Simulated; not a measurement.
# BeB2: energies, forces and stress near the listed structure, part 2 of 2

A set of self-consistent runs on BeB2 under random distortions, further strains and shifts, swapped elements, distortions that keep the symmetry, to map its energy surface near the listed cell.

DFT PBE, scalar-relativistic, plane waves, PAW. Earlier steps stand in the parts before.

## (7) A distortion of lower symmetry

Against the listed cell: strain xx, yy, zz, yz, xz, xy = -5.7, +3.7, -4.9, +2.0, +2.3, -2.0 %; atoms moved by 0.06 Å root mean square, at most 0.08 Å.

input.yaml reads:

```yaml
crystal:
  lattice:
    - [2.7616141071, -0.0588281842, 0.0670899113]
    - [-1.4317537555, 2.6594868378, 0.0183151334]
    - [0.0658909715, 0.0588127274, 2.7351658776]
  atoms:
    - { symbol: Be, position: [-0.0214049356, 0.004765121, 0.0136376195] }
    - { symbol: B, position: [0.3423668051, 0.6683496366, 0.487484947] }
    - { symbol: B, position: [0.6790381305, 0.3268852423, 0.4988774335] }
basis:
  ecutwfc: 420
kpoints:
  mp_grid: { grid: [16, 14, 14] }
hamiltonian:
  xc: pbe
scf:
  occupations: { method: gaussian, width: 0.1 }
output:
  forces: true
  stress: true
  eigenvalues: true
  populations: true
  write_density: true
  write_potential: true
  elf: true
  volumetric_format: npy
```

On the command line:

```console
$ dft run input.yaml --threads 1 --pin off --max-ram 1331MiB --backend cpu --events-out ev --progress --plain --runs-dir out
```

What it wrote:

```text
Warning: RAYON_NUM_THREADS=1 ignored (pool sized by the plan → 1); use --threads N
Engine: dft, x86_64-unknown-linux-gnu
Pseudopotentials: kind: paw
Pseudopotential: Be, paw, valence charge 2, recommended cutoff 420 eV (normal), Be.paw
Pseudopotential: B, paw, valence charge 3, recommended cutoff 420 eV (normal), B.paw
Functional definition: PBE
  parameter kappa = 0.804
  parameter beta = 0.06672455060314922
  exchange = pbe_x(kappa = kappa, mu = beta*pi^2/3)
  correlation = pbe_c(beta = beta)
Crystal: 3 atoms, lattice volume = 19.838 Å³
Basis set: ecut = 420 eV, 391 PW (Γ), exchange–correlation on 40×48×40 points (8 copies of the dense FFT grid, shifted against one another)
Bands: 8, of which v1, the nominal top of the filled ones, is band 4 counted from 1 (3 counted from 0)
Symmetry: 1 space group operations
Space group: P1 (ITA 1), of the structure as read, at distance tolerance 2.7e-5 Å
k-points: 1572 of 3136 (time reversal used)
Non-local potential: Be, projectors of the file, l = 0: 2, l = 1: 2, l = 2: 1
Non-local potential: B, projectors of the file, l = 0: 2, l = 1: 2, l = 2: 1
PAW form: soft (Blöchl's): semilocal exchange-correlation on the pseudo side does not see the compensation charge
PAW one-centre angular grid: Be, 110 points (default); XC on 64 Gauss nodes
PAW one-centre angular grid: B, 110 points (default); XC on 64 Gauss nodes
Initial density: superposition of atomic densities (neutral atoms: chi_scale 0, normalization atom), corrected by the library's trained network
Initial wavefunctions: pseudopotential atomic-orbital guess
Functional: x = pbe(κ = 0.804, μ = 0.2195149727645171), c = pbe(β = 0.06672455060314922)
SCF iter   1: F=—  HF=-403.910250 eV  |F-HF|=—  |Δ(HF+E_count)|=         —  Δρ=2.38e-3  dr2=8.00e-4  ethr=1.77e-3  ⟨swp⟩=5.2  Hψ=94970  notcnv=0
preconditioner: auto → none  [metal: Δε(μ)=0.003 eV  Ē_g=12.935 eV  σ=0.100 eV  W_gap=0.01  n_scr=2 (ndim 8)  ℏωp=23.6 eV  f_vac=0.000  D(μ)=0.44/eV (n_scr^D=0)  sad-step TF]
SCF iter   2: F=—  HF=-403.910273 eV  |F-HF|=—  |Δ(HF+E_count)|=   2.35e-5  Δρ=1.42e-3  dr2=3.15e-4  ethr=1.00e-5  ⟨swp⟩=1.2  Hψ=25580  notcnv=0
SCF iter   3: F=—  HF=-403.910234 eV  |F-HF|=—  |Δ(HF+E_count)|=   3.96e-5  Δρ=2.27e-4  dr2=1.36e-5  ethr=3.94e-6  ⟨swp⟩=2.3  Hψ=18811  notcnv=0
SCF iter   4: F=—  HF=-403.910227 eV  |F-HF|=—  |Δ(HF+E_count)|=   6.66e-6  Δρ=5.14e-5  dr2=3.07e-7  ethr=1.70e-7  ⟨swp⟩=2.2  Hψ=18368  notcnv=0
iter 5 did not close the SCF: its close was put off for the readings that it lacked (scf_convergence_deferred on its scf_iter line)
SCF iter   5: F=-403.910227 eV  HF=-403.910227 eV  |F-HF|=3.00e-8  |Δ(HF+E_count)|=   8.20e-8  Δρ=1.34e-5  dr2=4.54e-8  ethr=3.83e-9  ⟨swp⟩=2.2  Hψ=18123  notcnv=0
SCF iter   6: F=-403.910227 eV  HF=-403.910227 eV  |F-HF|=3.92e-9  |Δ(HF+E_count)|=   1.43e-8  Δρ=4.60e-6  dr2=5.55e-9  ethr=5.67e-10  ⟨swp⟩=5.5  Hψ=66720  notcnv=0
SCF 1 converged in 6 iterations: F = -403.910227 eV  dr2 = 5.55e-9
SCF converged after 6 iterations
Free energy (F): -403.910227 eV
Harris-Foulkes:  -403.910227 eV  (|F-HF|=3.92e-9)
Internal energy: -403.907986 eV  (E = F + TS)
E sigma→0 (E₀):  -403.909106 eV
Entropy (-TS):   -0.002242 eV (-0.747 meV/atom)
Fermi energy:    10.588287 eV
--- Per-component energies (eV) ---
  E_band       = 34.057390
  E_kinetic    = 124.075568
  E_local      = -34.488672  (includes V_loc(G=0)·N_el)
  E_nonlocal   = 27.779857
  E_hartree    = 11.607535
  E_xc         = -85.976445
  E_vxc        = -99.650700  (∫ρ·V_xc dr)
  E_paw        = -216.878804  (= ΣΔE_a)
  E_vpaw       = -6.874004  (= ΣTr[D̂ρ^β])
  E_aug_tail   = -0.000007  (compensation charges beyond the density's cutoff)
  E_ewald      = -230.027019
  E_smearing   = -0.002242  (= −TS)
  E_closure    = -0.000000  (closes the sum)
  Σ components = -403.910227   (vs F -403.910227, Δ=0.00e0)
--- Forces (eV/Å), atoms counted from 1 ---
  atom   1  Be     0.61621348     0.09606532    -0.33452373
  atom   2  B      0.54673644     0.51548373     0.50938913
  atom   3  B     -1.16291670    -0.61153939    -0.17489114
  max |Σ_I F_I| component: 3.32e-5 eV/Å
--- Stress (GPa, compression-positive) ---
       40.525075      16.525030      -2.610833
       16.525031     -13.593243      -0.608208
       -2.610833      -0.608208      21.184352
  P = ⅓ Tr σ = 16.0387 GPa (160.387 kbar)
--- Band table (eV; the first three rows and the last of 1572) ---
  k-point 0: bands = ["-4.6250", "8.6859", "9.4119", "10.6371", "12.9976", "14.3973", "17.1090", "20.6068"]
  k-point 1: bands = ["-4.5502", "8.1381", "9.4524", "10.6793", "13.0840", "14.4772", "17.8484", "20.5024"]
  k-point 2: bands = ["-4.3271", "6.8620", "9.5768", "10.8014", "13.3494", "14.7378", "19.6184", "20.2554"]
  k-point 1571: bands = ["1.9640", "3.0048", "4.3969", "7.9071", "8.2629", "14.8799", "17.0015", "18.8573"]
--- Löwdin populations: 3 sites ---
  site symbol       q [e]
     0     Be      0.2959
     1      B      3.7686
     2      B      3.7606
  spilling = 0.021859 (of n_electrons = 8.000000)
```

Wall time 70 s (1 thread of an x86-64 CPU, shared host).

The SCF converged, but the job hit its time limit in the analysis after it, so its record is incomplete and it isn't used below.

## (8) One element swapped, cell strained: Be → Ca, first probe

Against the listed cell: Ca takes all sites of Be, and lengths are scaled by 1.182 as a first guess of the size; strain xx, yy, zz, yz, xz, xy = +2.3, +2.3, +2.3, +0.0, +0.0, +0.0 %.

input.yaml reads:

```yaml
crystal:
  lattice:
    - [3.542064999, 0.0, 0.0]
    - [-1.7710324994, 3.067518271, 0.0]
    - [0.0, 0.0, 3.4787660247]
  atoms:
    - { symbol: Ca, position: [0.0, 0.0, 0.0] }
    - { symbol: B, position: [0.33333333, 0.66666667, 0.5] }
    - { symbol: B, position: [0.66666667, 0.33333333, 0.5] }
basis:
  ecutwfc: 420
kpoints:
  mp_grid: { grid: [6, 6, 6] }
hamiltonian:
  xc: pbe
scf:
  occupations: { method: gaussian, width: 0.1 }
output:
  forces: true
  stress: true
  eigenvalues: true
```

On the command line:

```console
$ dft run input.yaml --threads 1 --pin off --max-ram 1331MiB --backend cpu --events-out ev --progress --plain --runs-dir out
```

What it wrote (excerpt; [...] marks lines left out):

```text
Warning: RAYON_NUM_THREADS=1 ignored (pool sized by the plan → 1); use --threads N
[...]
Pseudopotentials: kind: paw
Pseudopotential: Ca, paw, valence charge 10, recommended cutoff 420 eV (normal), Ca.paw
Pseudopotential: B, paw, valence charge 3, recommended cutoff 420 eV (normal), B.paw
Functional definition: PBE
[...]
Crystal: 3 atoms, lattice volume = 37.798 Å³
Basis set: ecut = 420 eV, 737 PW (Γ), exchange–correlation on 48×48×48 points (8 copies of the dense FFT grid, shifted against one another)
Bands: 12, of which v1, the nominal top of the filled ones, is band 8 counted from 1 (7 counted from 0)
Symmetry: 24 space group operations
Space group: P6/mmm (ITA 191), of the structure as read, at distance tolerance 3.4e-5 Å
k-points: 28 of 216
[...]
SCF iter   1: F=—  HF=-2128.159233 eV  |F-HF|=—  |Δ(HF+E_count)|=         —  Δρ=3.25e-3  dr2=4.98e-3  ethr=1.77e-3  ⟨swp⟩=5.6  Hψ=2194  notcnv=0
[...]
SCF iter   6: F=-2128.157577 eV  HF=-2128.157577 eV  |F-HF|=7.24e-8  |Δ(HF+E_count)|=   1.49e-7  Δρ=1.05e-5  dr2=8.43e-8  ethr=6.25e-10  ⟨swp⟩=5.7  Hψ=1723  notcnv=0
[...]
SCF converged after 6 iterations
Free energy (F): -2128.157577 eV
[...]
E sigma→0 (E₀):  -2128.153588 eV
Entropy (-TS):   -0.007976 eV (-2.659 meV/atom)
Fermi energy:    8.845013 eV
[...]
--- Forces (eV/Å), atoms counted from 1 ---
  atom   1  Ca    -0.00000000    -0.00000000     0.00000000
  atom   2  B      0.00000000    -0.00000000     0.00000000
  atom   3  B     -0.00000000     0.00000000     0.00000000
[...]
--- Stress (GPa, compression-positive) ---
      -16.634488       0.000000       0.000000
        0.000000     -16.634488       0.000000
        0.000000       0.000000      20.977142
  P = ⅓ Tr σ = -4.0973 GPa (-40.973 kbar)
--- Band table (eV; the first three rows and the last of 28) ---
  k-point 0: bands = ["-30.2057", "-11.2599", "-11.1615", "-11.1615", "-1.1145", "7.9715", "7.9715", "8.8782", "10.6424", "12.0772", "14.0961", "14.0961"]
[...]
```

Wall time 2 s (1 thread of an x86-64 CPU, shared host); peak memory 0.3 GiB.

## (9) One element swapped, cell strained: Be → Ca

Changes to input.yaml since step 8:

```diff
@@ -12,3 +12,3 @@
 kpoints:
-  mp_grid: { grid: [6, 6, 6] }
+  mp_grid: { grid: [15, 15, 12] }
 hamiltonian:
@@ -21 +21,5 @@
   eigenvalues: true
+  write_density: true
+  write_potential: true
+  elf: true
+  volumetric_format: npy
```

On the command line:

```console
$ dft run input.yaml --threads 1 --pin off --max-ram 1331MiB --backend cpu --events-out ev --progress --plain --runs-dir out
```

What it wrote (excerpt; [...] marks lines left out):

```text
Warning: RAYON_NUM_THREADS=1 ignored (pool sized by the plan → 1); use --threads N
[...]
Pseudopotentials: kind: paw
Pseudopotential: Ca, paw, valence charge 10, recommended cutoff 420 eV (normal), Ca.paw
Pseudopotential: B, paw, valence charge 3, recommended cutoff 420 eV (normal), B.paw
Functional definition: PBE
[...]
Crystal: 3 atoms, lattice volume = 37.798 Å³
Basis set: ecut = 420 eV, 737 PW (Γ), exchange–correlation on 48×48×48 points (8 copies of the dense FFT grid, shifted against one another)
Bands: 12, of which v1, the nominal top of the filled ones, is band 8 counted from 1 (7 counted from 0)
Symmetry: 24 space group operations
Space group: P6/mmm (ITA 191), of the structure as read, at distance tolerance 3.4e-5 Å
k-points: 189 of 2700
[...]
SCF iter   1: F=—  HF=-2128.160997 eV  |F-HF|=—  |Δ(HF+E_count)|=         —  Δρ=3.62e-3  dr2=5.96e-3  ethr=1.77e-3  ⟨swp⟩=5.8  Hψ=15156  notcnv=0
[...]
SCF iter   6: F=-2128.159221 eV  HF=-2128.159221 eV  |F-HF|=6.56e-8  |Δ(HF+E_count)|=   1.75e-7  Δρ=1.03e-5  dr2=7.95e-8  ethr=6.25e-10  ⟨swp⟩=8.9  Hψ=15975  notcnv=0
[...]
SCF converged after 6 iterations
Free energy (F): -2128.159221 eV
[...]
E sigma→0 (E₀):  -2128.155191 eV
Entropy (-TS):   -0.008059 eV (-2.686 meV/atom)
Fermi energy:    8.803262 eV
[...]
--- Forces (eV/Å), atoms counted from 1 ---
  atom   1  Ca    -0.00000000     0.00000000     0.00000000
  atom   2  B     -0.00000000    -0.00000000     0.00000000
  atom   3  B      0.00000000     0.00000000     0.00000000
[...]
--- Stress (GPa, compression-positive) ---
      -16.222078       0.000000       0.000000
        0.000000     -16.222078       0.000000
        0.000000       0.000000      20.363512
  P = ⅓ Tr σ = -4.0269 GPa (-40.269 kbar)
--- Band table (eV; the first three rows and the last of 189) ---
  k-point 0: bands = ["-30.2099", "-11.2638", "-11.1655", "-11.1655", "-1.1129", "7.9733", "7.9733", "8.8782", "10.6388", "12.0770", "14.0991", "14.0991"]
[...]
```

It took 11 s on 1 thread of an x86-64 CPU, shared host; peak memory 0.37 GiB.

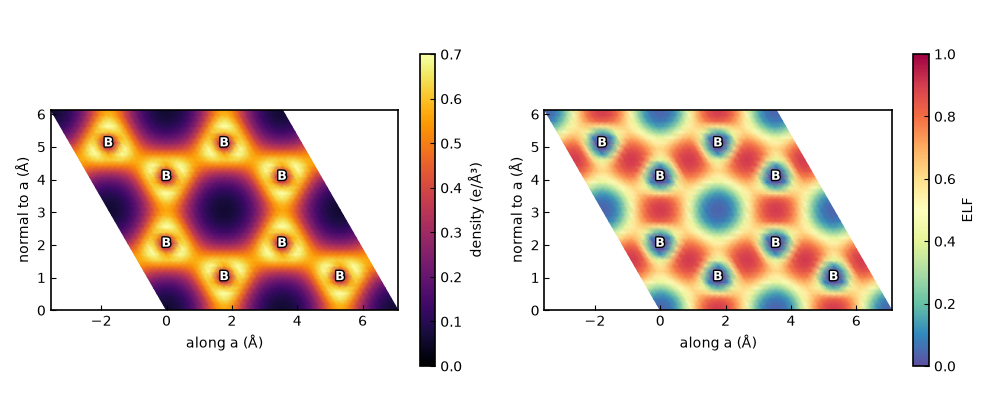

Density (left) and ELF (right) in a lattice plane of the grid's cell (edges 3.54 and 3.54 Å, at 0.500 of the third edge), which holds B. Only atoms in the plane are labelled. Both are smooth fields of the valence electrons: close to the nuclei they are not physical.

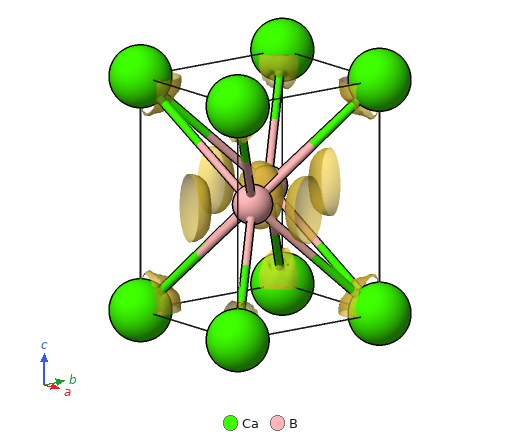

Surface of ELF = 0.85, drawn in one cell.

Outside the cores ELF peaks at 0.91 on the B–B line, 1.0 Å from B.

## (10) All points side by side

The summary covers parts 1 to 2.

| step | case | energy (meV/atom) | pressure (GPa) | largest force (eV/Å) | gap on the mesh (eV) |
| --- | --- | --- | --- | --- | --- |
| 2 | random moves and strain, cell strained | +0.0 | -20.6 | 0.53 | 0.00 |
| 3 | a random distortion, cell strained | -7.4* | 28.9 | 0.92 | 0.00 |
| 4 | a change within a subgroup | -7.0* | 21.7 | 2.12 | 0.00 |
| 5 | a change within the space group | -69.4* | 9.9 | 0.00 | 0.00 |
| 7 | a distortion of lower symmetry | timeout |  |  |  |
| 9 | one element swapped, cell strained: Be → Ca | n/a | -4.0 | 0.00 | 0.00 |

Energies are counted from step 2, with the smearing taken to zero; a star marks another k mesh, which can shift energies by itself, so starred rows don't rank against the others. Other atoms or functionals have another zero of energy (n/a). A gap of 0.00 means none on the mesh at this level.

What this shows: Among the distorted cells of the listed formula and level the largest force, 2.12 eV/Å, comes in step 4, shared by 2 atoms. The pressure is 28.9 GPa in the smallest cell and -20.6 GPa in the largest; between them shape and moved atoms count too. The distorted cells of the listed formula and level show no gap on the mesh.
